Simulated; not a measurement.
# Counting the atoms in a cell of IrO₂

IrO₂, tetragonal, space group P4₂/mnm (No. 136), with a = 4.503 Å and c = 3.172 Å. Cell and atoms were relaxed with PBE with D3(BJ) dispersion.

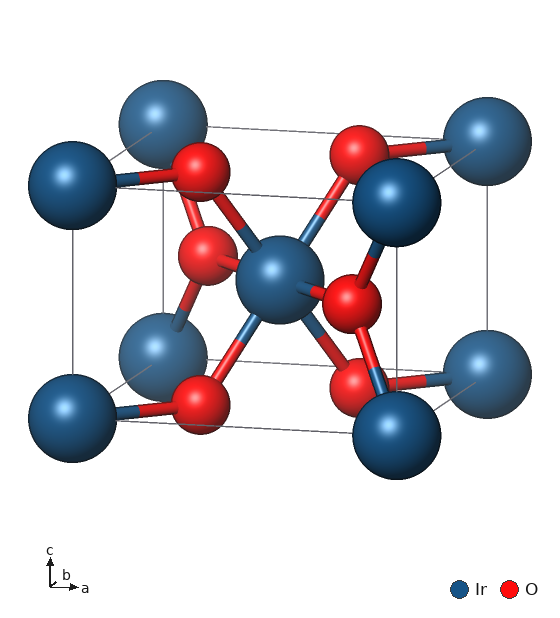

The picture shows more atoms than one cell owns: a corner is shared by eight cells, an edge by four and a face by two. That gives:

| element | place | drawn | share of each | atoms |
| --- | --- | --- | --- | --- |
| Ir | at a corner | 8 | 1/8 | 1 |
| Ir | inside | 1 | 1 | 1 |
| O | on a face | 4 | 1/2 | 2 |
| O | inside | 2 | 1 | 2 |

So the cell holds 2 Ir and 4 O, which is two formula units of IrO₂.

Its volume is 64.32 Å³ and the atoms in it weigh 448.43 u, so the density is 448.43 × 1.6605 / 64.32 = 11.58 g/cm³.

The run (cell relaxation, PBE-D3(BJ), IrO2, 6 atoms, k-mesh 6×6×8, cutoff 420 eV) took 4.2 s on 4 threads of Intel Xeon Platinum 8488C (Sapphire Rapids), shared host.
